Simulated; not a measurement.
# 2H-WSe2 monolayer in a perpendicular field

Aim: how the 2H-WSe2 monolayer screens a field along its normal, and what the field does to its bands. A positive field points along +c.

Calculated with an electronic-structure code; plane-wave DFT, PBE-D3(BJ), built-in PAW.

**Measured values to reproduce.**

“Determination of band alignment in the single-layer MoS2/WSe2 heterojunction” (2015, pmc:4518320) reports for WSe2, single layer, by scanning tunnelling spectroscopy (monolayer grown on HOPG, 77 K): band gap (quasi-particle gap) 2.08 ± 0.1 eV [Quasi-particle gap of monolayer on graphite; substrate screening reduces it relative to a …].

**1. The starting structure**

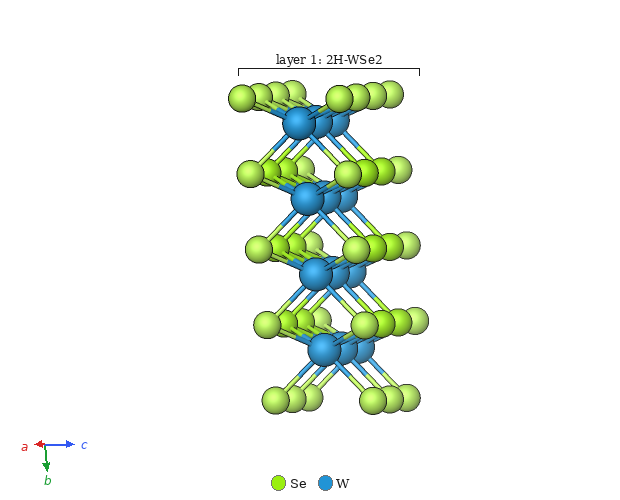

The starting structure, seen from the side, with the c axis across the page (selenium green, tungsten blue). 2×3×1 cells are drawn. Some periodic images of atoms are drawn too.

The cell holds 3 atoms: 2 Se and 1 W. Cell: a = 3.320 Å, b = 3.320 Å, c = 38.440 Å, α = 90.0°, β = 90.0°, γ = 120.0°. Vacuum lies along c.

**2. Relaxing the slab**

The starting cell is a guess, so the in-plane lattice and the atoms are relaxed first, with the slab cut off from its images along the normal.

Input file input.yaml:

```yaml
crystal:
  lattice:
    - [3.32, 0.0, 0.0]
    - [-1.66, 2.8752043406, 0.0]
    - [0.0, 0.0, 38.4403479359]
  atoms:
    - { symbol: Se, position: [0.3333333333, 0.6666666667, 0.4513486722] }
    - { symbol: W, position: [0.0, 0.0, 0.5] }
    - { symbol: Se, position: [0.3333333333, 0.6666666667, 0.5486513278] }
  periodic: [true, true, false]
kpoints:
  mp_grid: { grid: [12, 12, 1] }
hamiltonian:
  xc: pbe
  dispersion: d3bj
scf:
  occupations: { method: fermi_dirac, width: 0.05 }
  convergence: { dr2_threshold: 1.0e-09 }
relax:
  f_tol: 0.004
  max_steps: 90
  cell: {}
output:
  write_potential: true
  write_density: true
  volumetric_format: npy
```

The run is started by

```bash
dft run input.yaml --threads 2 --pin off --max-ram 3072MiB --backend cpu --events-out ev --progress --plain --runs-dir out
```

Numbers of over 12 decimals in the logs are rounded to 6 here.

Output:

```text
Warning: relax.cell: scf.convergence.dr2_threshold = 1e-9 eV is looser than the 1.58900694139e-10 eV advised for a relaxation that steers and ends on the stress (1e-10 eV for each atom of the cell: 3, times the square of relax.cell.stress_2d_tol = 0.05 N/m over 13.7 Å (the atoms' height at the walk's start and 5 Å past either face), 3.639e-2 GPa, over a crystal's default 0.05). What an SCF threshold leaves in a stress goes as its square root, and in the free energy as the threshold itself, and one threshold admits the most on a small cell: [figures from the program's tests cut] Set scf.convergence.dr2_threshold to 1.58900694139e-10 eV or tighter. [rest of the remark cut]
Engine: dft, aarch64-unknown-linux-gnu
Pseudopotentials: kind: paw
Pseudopotential: Se, paw, valence charge 16, recommended cutoff 420 eV (normal), Se.paw
Pseudopotential: W, paw, valence charge 14, recommended cutoff 420 eV (normal), W.paw
Functional definition: PBE
  parameter kappa = 0.804
  parameter beta = 0.066725
  exchange = pbe_x(kappa = kappa, mu = beta*pi^2/3)
  correlation = pbe_c(beta = beta)
Crystal: 3 atoms, lattice volume = 366.939 Å³
Basis set: ecut = 420 eV, 7293 PW (Γ), exchange–correlation on 48×48×540 points (8 copies of the dense FFT grid, shifted against one another)
Bands: 28, of which v1, the nominal top of the filled ones, is band 23 counted from 1 (22 counted from 0)
Symmetry: 12 space group operations
Space group: P-6m2 (ITA 187), of the structure as read, at distance tolerance 7.2e-5 Å
k-points: 19 of 144 (time reversal used)
Non-local potential: Se, projectors of the file, l = 0: 2, l = 1: 2, l = 2: 3, l = 3: 1
Non-local potential: W, projectors of the file, l = 0: 3, l = 1: 2, l = 2: 2, l = 3: 1
PAW form: soft (Blöchl's): semilocal exchange-correlation on the pseudo side does not see the compensation charge
PAW one-centre angular grid: Se, 590 points (default); XC on 64 Gauss nodes
PAW one-centre angular grid: W, 590 points (default); XC on 64 Gauss nodes
Initial density: superposition of atomic densities (neutral atoms: chi_scale 0, normalization atom), corrected by the library's trained network
Initial wavefunctions: pseudopotential atomic-orbital guess
Functional: x = pbe(κ = 0.804, μ = 0.219515), c = pbe(β = 0.066725)
SCF iter   1: F=—  HF=-21325.076272 eV  |F-HF|=—  |Δ(HF+E_count)|=         —  Δρ=2.17e-3  dr2=1.67e-2  ethr=1.77e-3  ⟨swp⟩=12.5  Hψ=3328  notcnv=0
preconditioner: auto → Resta (q_TF=auto, 1.930 Å⁻¹)  ε∞=2.1  [insulator: Δε(μ)=1.081 eV  Ē_g=7.984 eV  σ=0.050 eV  W_gap=1.00  n_scr=22 (ndim 8)  ℏωp=8.2 eV  f_vac=0.802  D(μ)=0.00/eV (n_scr^D=0)  ε∞_Penn≈2.1  vacuum switching on, ρ_ref=4.6e-3 e/Å³]
SCF iter   2: F=—  HF=-21325.083623 eV  |F-HF|=—  |Δ(HF+E_count)|=   7.35e-3  Δρ=1.79e-3  dr2=3.47e-2  ethr=3.62e-5  ⟨swp⟩=3.3  Hψ=1462  notcnv=0  defer=6
SCF iter   3: F=—  HF=-21325.081245 eV  |F-HF|=—  |Δ(HF+E_count)|=   2.38e-3  Δρ=9.44e-4  dr2=3.44e-3  ethr=3.62e-5  ⟨swp⟩=2.9  Hψ=874  notcnv=0  defer=6
SCF iter   4: F=—  HF=-21325.082336 eV  |F-HF|=—  |Δ(HF+E_count)|=   1.09e-3  Δρ=1.56e-4  dr2=4.16e-5  ethr=7.47e-6  ⟨swp⟩=2.7  Hψ=800  notcnv=0  defer=6
SCF iter   5: F=—  HF=-21325.082356 eV  |F-HF|=—  |Δ(HF+E_count)|=   1.96e-5  Δρ=3.42e-5  dr2=3.25e-6  ethr=9.04e-8  ⟨swp⟩=3.9  Hψ=1134  notcnv=0  defer=6
SCF iter   6: F=—  HF=-21325.082288 eV  |F-HF|=—  |Δ(HF+E_count)|=   6.85e-5  Δρ=7.03e-6  dr2=2.75e-7  ethr=7.07e-9  ⟨swp⟩=2.9  Hψ=1059  notcnv=0  defer=6
SCF iter   7: F=—  HF=-21325.082288 eV  |F-HF|=—  |Δ(HF+E_count)|=   3.37e-8  Δρ=2.03e-6  dr2=3.23e-8  ethr=5.99e-10  ⟨swp⟩=3.5  Hψ=1174  notcnv=0  defer=6
SCF iter   8: F=—  HF=-21325.082288 eV  |F-HF|=—  |Δ(HF+E_count)|=   1.05e-8  Δρ=8.49e-7  dr2=5.54e-9  ethr=7.03e-11  ⟨swp⟩=3.3  Hψ=1123  notcnv=0  defer=6
SCF iter   9: F=—  HF=-21325.082288 eV  |F-HF|=—  |Δ(HF+E_count)|=   8.05e-9  Δρ=2.91e-7  dr2=1.04e-9  ethr=2.17e-12  ⟨swp⟩=13.1  Hψ=4074  notcnv=0
SCF iter  10: F=-21325.082288 eV  HF=-21325.082288 eV  |F-HF|=2.40e-10  |Δ(HF+E_count)|=   1.56e-9  Δρ=4.57e-8  dr2=2.63e-11  ethr=2.17e-12  ⟨swp⟩=10.4  Hψ=3080  notcnv=0
SCF 1 converged in 10 iterations: F = -21325.082288 eV  dr2 = 2.63e-11
  greatest PAW one-centre occupation: 1.000 electrons in one spin orbital (limit 2), on the Se atom at site 2 (counted from 0), in its partial waves of l = 2
relax step   1: F+E_penalty+E_count = -21325.08228758 eV  Δ(F+E_penalty+E_count) = +0.000e0 eV  max|allowed force component| = 2.618e0 eV/Å  Δτ_max = 0.0000 Å  P = -6.558 N/m  Ω = 366.939 Å³  fix = [c, alpha, beta]  reactions: c -0.000 N/m  (10 SCF iters, accepted)
Crystal: 3 atoms, lattice volume = 363.294 Å³
Basis set: ecut = 420 eV, 7245 PW (Γ), exchange–correlation on 48×48×540 points (8 copies of the dense FFT grid, shifted against one another)
Initial density: handed on by an earlier stage of this run
Initial wavefunctions: those handed on with the density
iter 1 solved again at ethr=6.56e-4 eV; its pass at ethr=3.10e-3 eV (dr2=3.02e-1 eV) is discarded
SCF iter   1: F=—  HF=-21325.706504 eV  |F-HF|=—  |Δ(HF+E_count)|=         —  Δρ=6.61e-3  dr2=3.05e-1  ethr=6.56e-4  ⟨swp⟩=1.7  Hψ=3374  notcnv=0
preconditioner: auto → Resta (q_TF=auto, 1.933 Å⁻¹)  ε∞=1.9  [insulator: Δε(μ)=1.484 eV  Ē_g=8.711 eV  σ=0.050 eV  W_gap=1.00  n_scr=22 (ndim 8)  ℏωp=8.3 eV  f_vac=0.813  D(μ)=0.00/eV (n_scr^D=0)  ε∞_Penn≈1.9  vacuum switching on, ρ_ref=5.5e-3 e/Å³]
SCF iter   2: F=—  HF=-21325.707338 eV  |F-HF|=—  |Δ(HF+E_count)|=   8.34e-4  Δρ=5.32e-3  dr2=3.45e-1  ethr=6.56e-4  ⟨swp⟩=4.1  Hψ=1059  notcnv=0
SCF iter   3: F=—  HF=-21325.659560 eV  |F-HF|=—  |Δ(HF+E_count)|=   4.78e-2  Δρ=2.08e-3  dr2=1.36e-2  ethr=6.56e-4  ⟨swp⟩=3.3  Hψ=959  notcnv=0  defer=5
SCF iter   4: F=—  HF=-21325.657562 eV  |F-HF|=—  |Δ(HF+E_count)|=   2.00e-3  Δρ=4.21e-4  dr2=3.89e-4  ethr=2.96e-5  ⟨swp⟩=3.7  Hψ=1078  notcnv=0  defer=6
SCF iter   5: F=—  HF=-21325.657621 eV  |F-HF|=—  |Δ(HF+E_count)|=   5.92e-5  Δρ=1.07e-4  dr2=2.51e-5  ethr=8.46e-7  ⟨swp⟩=3.3  Hψ=958  notcnv=0  defer=6
SCF iter   6: F=—  HF=-21325.657630 eV  |F-HF|=—  |Δ(HF+E_count)|=   8.25e-6  Δρ=1.37e-5  dr2=1.50e-6  ethr=5.47e-8  ⟨swp⟩=3.7  Hψ=1136  notcnv=0  defer=6
SCF iter   7: F=—  HF=-21325.657549 eV  |F-HF|=—  |Δ(HF+E_count)|=   8.07e-5  Δρ=5.20e-6  dr2=1.12e-7  ethr=3.26e-9  ⟨swp⟩=3.2  Hψ=1110  notcnv=0  defer=6
SCF iter   8: F=—  HF=-21325.657549 eV  |F-HF|=—  |Δ(HF+E_count)|=   1.68e-7  Δρ=1.59e-6  dr2=1.86e-8  ethr=2.44e-10  ⟨swp⟩=4.4  Hψ=1333  notcnv=0  defer=6
SCF iter   9: F=-21325.657549 eV  HF=-21325.657549 eV  |F-HF|=1.53e-9  |Δ(HF+E_count)|=   4.30e-9  Δρ=3.33e-7  dr2=7.92e-10  ethr=2.17e-12  ⟨swp⟩=12.4  Hψ=4626  notcnv=0
SCF 2 converged in 9 iterations: F = -21325.657549 eV  dr2 = 7.92e-10
  greatest PAW one-centre occupation: 1.000 electrons in one spin orbital (limit 2), on the Se atom at site 0 (counted from 0), in its partial waves of l = 2
relax step   2: F+E_penalty+E_count = -21325.65754916 eV  Δ(F+E_penalty+E_count) = -5.753e-1 eV  max|allowed force component| = 8.139e-2 eV/Å  Δτ_max = 0.1968 Å  P = -0.630 N/m  Ω = 363.294 Å³  energy of the carried Pulay correction = +9.079e-5 eV  fix = [c, alpha, beta]  reactions: c -0.000 N/m  (9 SCF iters, accepted)
Crystal: 3 atoms, lattice volume = 362.916 Å³
Basis set: ecut = 420 eV, 7233 PW (Γ), exchange–correlation on 48×48×540 points (8 copies of the dense FFT grid, shifted against one another)
iter 1 solved again at ethr=1.00e-7 eV; its pass at ethr=3.10e-3 eV (dr2=4.60e-5 eV) is discarded
SCF iter   1: F=—  HF=-21325.658459 eV  |F-HF|=—  |Δ(HF+E_count)|=         —  Δρ=1.10e-4  dr2=4.39e-5  ethr=1.00e-7  ⟨swp⟩=4.2  Hψ=3442  notcnv=0
preconditioner: auto → Resta (q_TF=auto, 1.934 Å⁻¹)  ε∞=1.9  [insulator: Δε(μ)=1.606 eV  Ē_g=8.777 eV  σ=0.050 eV  W_gap=1.00  n_scr=22 (ndim 8)  ℏωp=8.3 eV  f_vac=0.812  D(μ)=0.00/eV (n_scr^D=0)  ε∞_Penn≈1.9  vacuum switching on, ρ_ref=5.6e-3 e/Å³]
SCF iter   2: F=—  HF=-21325.658440 eV  |F-HF|=—  |Δ(HF+E_count)|=   1.90e-5  Δρ=5.47e-5  dr2=2.30e-5  ethr=9.54e-8  ⟨swp⟩=2.9  Hψ=797  notcnv=0
SCF iter   3: F=—  HF=-21325.658442 eV  |F-HF|=—  |Δ(HF+E_count)|=   2.39e-6  Δρ=4.16e-5  dr2=1.29e-5  ethr=5.00e-8  ⟨swp⟩=2.9  Hψ=820  notcnv=0
SCF iter   4: F=—  HF=-21325.658438 eV  |F-HF|=—  |Δ(HF+E_count)|=   3.78e-6  Δρ=1.03e-5  dr2=2.28e-7  ethr=2.80e-8  ⟨swp⟩=2.8  Hψ=742  notcnv=0
SCF iter   5: F=—  HF=-21325.658362 eV  |F-HF|=—  |Δ(HF+E_count)|=   7.59e-5  Δρ=2.19e-6  dr2=2.80e-8  ethr=4.95e-10  ⟨swp⟩=4.2  Hψ=1161  notcnv=0
SCF iter   6: F=—  HF=-21325.658362 eV  |F-HF|=—  |Δ(HF+E_count)|=   2.05e-8  Δρ=3.72e-7  dr2=1.24e-9  ethr=6.08e-11  ⟨swp⟩=2.9  Hψ=820  notcnv=0
SCF iter   7: F=-21325.658362 eV  HF=-21325.658362 eV  |F-HF|=9.97e-10  |Δ(HF+E_count)|=   2.89e-9  Δρ=1.37e-7  dr2=1.37e-10  ethr=2.17e-12  ⟨swp⟩=12.5  Hψ=3803  notcnv=0
SCF 3 converged in 7 iterations: F = -21325.658362 eV  dr2 = 1.37e-10
relax step   3: F+E_penalty+E_count = -21325.65836249 eV  Δ(F+E_penalty+E_count) = -8.133e-4 eV  max|allowed force component| = 2.765e-2 eV/Å  Δτ_max = 0.0037 Å  P = -0.667 N/m  Ω = 362.916 Å³  energy of the carried Pulay correction = +1.003e-4 eV  fix = [c, alpha, beta]  reactions: c -0.000 N/m  (7 SCF iters, accepted)
[...]
relax step   4: F+E_penalty+E_count = -21325.66062584 eV  Δ(F+E_penalty+E_count) = -2.263e-3 eV  max|allowed force component| = 2.951e-3 eV/Å  Δτ_max = 0.0078 Å  P = +0.041 N/m  Ω = 359.156 Å³  energy of the carried Pulay correction = +1.950e-4 eV  fix = [c, alpha, beta]  reactions: c +0.000 N/m  (7 SCF iters, accepted)
Initial wavefunctions: pseudopotential atomic-orbital guess (no wavefunctions were taken with the density)
iter 1 solved again at ethr=4.92e-7 eV; its pass at ethr=3.10e-3 eV (dr2=2.26e-4 eV) is discarded
SCF iter   1: F=—  HF=-21325.660483 eV  |F-HF|=—  |Δ(HF+E_count)|=         —  Δρ=1.42e-5  dr2=1.05e-7  ethr=4.92e-7  ⟨swp⟩=6.9  Hψ=5812  notcnv=0
eigensolver tolerance schedule: the retry pair's looser diagonalisation over-reported the residual by 2157.71 of it (diagonalisation noise at 0.52 of the residual, at the tolerance the schedule requests for it); recorded, not acted on — ethr = c·dr2/N_el stays at c = 1.0e-1
preconditioner: auto → Resta (q_TF=auto, 1.937 Å⁻¹)  ε∞=1.9  [insulator: Δε(μ)=1.652 eV  Ē_g=8.808 eV  σ=0.050 eV  W_gap=1.00  n_scr=22 (ndim 8)  ℏωp=8.3 eV  f_vac=0.811  D(μ)=0.00/eV (n_scr^D=0)  ε∞_Penn≈1.9  vacuum switching on, ρ_ref=5.6e-3 e/Å³]
SCF iter   2: F=—  HF=-21325.660391 eV  |F-HF|=—  |Δ(HF+E_count)|=   9.26e-5  Δρ=7.35e-6  dr2=3.50e-8  ethr=2.28e-10  ⟨swp⟩=5.5  Hψ=1667  notcnv=0
SCF iter   3: F=—  HF=-21325.660391 eV  |F-HF|=—  |Δ(HF+E_count)|=   2.60e-8  Δρ=2.87e-6  dr2=5.68e-8  ethr=7.60e-11  ⟨swp⟩=2.9  Hψ=1122  notcnv=0
SCF iter   4: F=—  HF=-21325.660391 eV  |F-HF|=—  |Δ(HF+E_count)|=   6.82e-9  Δρ=1.19e-6  dr2=2.77e-9  ethr=7.60e-11  ⟨swp⟩=3.2  Hψ=843  notcnv=0
SCF iter   5: F=-21325.660391 eV  HF=-21325.660391 eV  |F-HF|=1.02e-10  |Δ(HF+E_count)|=  5.31e-10  Δρ=2.94e-7  dr2=6.56e-11  ethr=2.17e-12  ⟨swp⟩=17.7  Hψ=4391  notcnv=0
SCF 5 converged in 5 iterations: F = -21325.660391 eV  dr2 = 6.56e-11
relax step   5: F+E_penalty+E_count = -21325.66039074 eV  Δ(F+E_penalty+E_count) = +2.351e-4 eV  max|allowed force component| = 3.027e-3 eV/Å  Δτ_max = 0.0000 Å  P = +0.044 N/m  Ω = 359.156 Å³  fix = [c, alpha, beta]  reactions: c +0.000 N/m  stress off target by 4.42e-2 N/m on what of the cell is left free  SCF on the basis re-selected at this cell (its energy is not comparable with the rows above)  (5 SCF iters)
basis re-selected at this cell: Δ(F+E_penalty+E_count) = +2.351e-4 eV, ΔP = +0.003 N/m vs the last step (what re-selecting the basis moved, of the pressure what is left beyond the Pulay correction that the steps carried, after the strain that the cell walked since its last selection, with what the two solves' SCF thresholds leave and, on support functions, any second-order correction that the steps lacked; it is no m [...]
SCF converged after 5 iterations
Free energy (F): -21325.660391 eV
Harris-Foulkes:  -21325.660391 eV  (|F-HF|=1.02e-10)
Internal energy: -21325.660391 eV  (E = F + TS)
E sigma→0 (E₀):  -21325.660391 eV
Fermi energy:    -4.264770 eV
--- Per-component energies (eV) ---
  E_band       = -1655.414908
  E_kinetic    = 689.002336
  E_local      = -167145.500056  (includes V_loc(G=0)·N_el)
  E_nonlocal   = -1189.940820
  E_hartree    = 83057.642031
  E_xc         = -476.197578
  E_vxc        = -436.301142  (∫ρ·V_xc dr)
  E_paw        = -12385.553713  (= ΣΔE_a)
  E_vpaw       = 312.042440  (= ΣTr[D̂ρ^β])
  E_aug_tail   = -0.001254  (compensation charges beyond the density's cutoff)
  E_ewald      = 76125.900663
  E_disp       = -1.012000  (pairwise vdW)
  E_smearing   = -0.000000  (= −TS)
  E_closure    = -0.000000  (closes the sum)
  Σ components = -21325.660391   (vs F -21325.660391, Δ=0.00e0)
--- Forces (eV/Å), atoms counted from 1 ---
  atom   1  Se    -0.00000000    -0.00000000    -0.00302673
  atom   2  W      0.00000000     0.00000000     0.00000000
  atom   3  Se     0.00000000    -0.00000000     0.00302673
  max |Σ_I F_I| component: 3.70e-17 eV/Å
--- 2D stress c σ (N/m, compression-positive) ---
        0.044190      -0.000000      -0.000000
       -0.000000       0.044190      -0.000000
       -0.000000      -0.000000       0.000000
  P = ½ c Tr σ = 0.0442 N/m
--- Band table (eV; the first three rows and the last of 19) ---
  k-point 0: bands = [... 19 lower, -7.3217, -6.2216, -6.2216, -5.4855, -2.0621, -2.0621, -1.9109, -1.9109, ... 1 higher]
  k-point 1: bands = [... 19 lower, -7.2502, -6.4009, -6.2100, -5.5091, -2.3743, -2.3061, -2.0472, -1.8816, ... 1 higher]
  k-point 2: bands = [... 19 lower, -6.9670, -6.8198, -6.3935, -5.6655, -2.9778, -2.5020, -2.3531, -1.4804, ... 1 higher]
  k-point 18: bands = [... 19 lower, -8.8006, -8.3903, -7.4620, -5.0566, -3.3805, -2.2818, -1.5290, -0.0524, ... 1 higher]
  the weakly bound empty levels are not read free of the cell's end (no_gap_told)
--- Relaxed structure (4 steps of the walk, 4 accepted, 1 SCFs on fresh bases) ---
  F+E_penalty+E_count = -21325.66039074 eV   max|allowed force component| = 3.027e-3 eV/Å   (the final SCF, on the basis selected at the relaxed cell)
  cell:  # Å, volume = 359.1564 Å³
    - [3.284602, -1.964961962598974e-18, 0]
    - [-1.642301, 2.844549, 0]
    - [0, 0, 38.4403479359]
  atoms:
    - { symbol: Se, position: [0.333333, 0.666667, 0.456169] }
    - { symbol: W, position: [0, -2.8783559898885975e-17, 0.500000] }
    - { symbol: Se, position: [0.333333, 0.666667, 0.543831] }
```

The job ended after 46 s (2 threads of Arm Neoverse V1, shared host; peak memory 0.61 GiB).

Relaxation path:

| step | energy less that of the first step (eV) | largest force component (eV/Å) | volume (Å³) |
| --- | --- | --- | --- |
| 1 | 0.0000 | 2.6181 | 366.94 |
| 2 | -0.5753 | 0.0814 | 363.29 |
| 3 | -0.5761 | 0.0277 | 362.92 |
| 4 | -0.5783 | 0.0030 | 359.16 |
| 5* | -0.5781 | 0.0030 | 359.16 |

Relaxation steps marked * repeat the geometry before them on a plane-wave basis chosen anew for their cell, so energy and pressure can jump there.

Forces are held to the 12 operations that the run works with; a distortion that breaks them can't arise in this run.

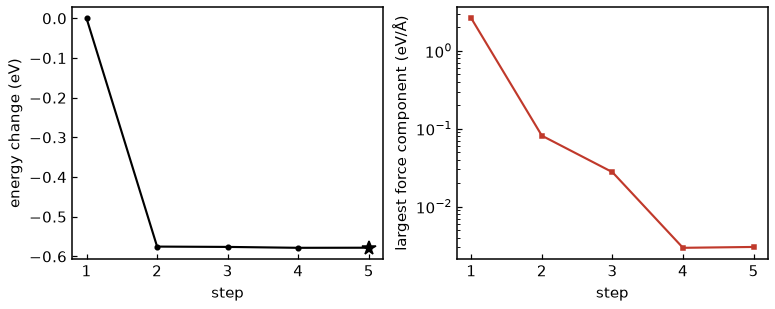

Energy and largest force along the relaxation. Stars mark steps on a basis chosen anew.

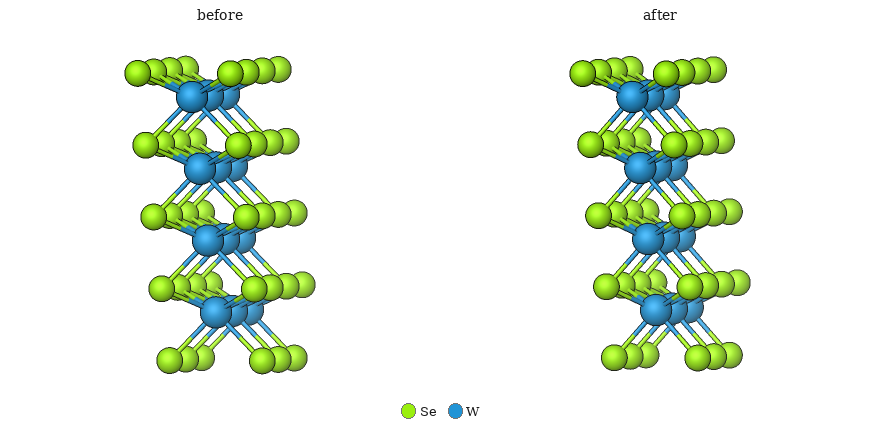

Before and after, at one scale.

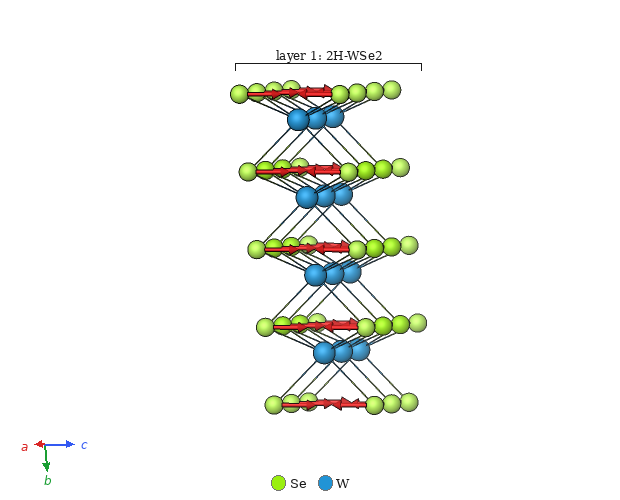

Displacements in the relaxation, exaggerated, measured against the changing cell; the longest in the cell stands for 0.19 Å. 2×3×1 cells are drawn. Some periodic images of atoms are drawn too.

| cell as run | before | after | change |
| --- | --- | --- | --- |
| a (Å) | 3.320 | 3.285 | -1.1 % |
| b (Å) | 3.320 | 3.285 | -1.1 % |

The atoms that moved most (Å, along periodic axes as changes of fractional coordinates times the final cell, across vacuum about the mean position):

| atom | dx | dy | dz | length |
| --- | --- | --- | --- | --- |
| Se1 | 0.000 | 0.000 | 0.185 | 0.185 |
| Se3 | 0.000 | 0.000 | -0.185 | 0.185 |

The relaxed structure:

```xyz
3
Lattice="3.2846 0.0000 0.0000 -1.6423 2.8445 0.0000 0.0000 0.0000 38.4403" Properties=species:S:1:pos:R:3
Se    0.0000    1.8964   17.5353
W     0.0000    0.0000   19.2202
Se    0.0000    1.8964   20.9050
```

The lattice constant a goes from 3.320 to 3.285 Å.

(Continued in part 2 of 2.)

[Logs are printed without paths, hosts, clocks, repeated set-up lines and the standing remarks that a program may print on its own settings, such as how far it seeks lower states.]

[Hosts, paths, dates, database ids (printed as entryN), source tags and the programs' standing remarks are cut or masked in the printed files.]

[Maps of the electrostatic potential energy from the program leave out the sawtooth potential of an applied field or a dipole correction, so their vacuum need not be flat; planar profiles and work functions include it.]
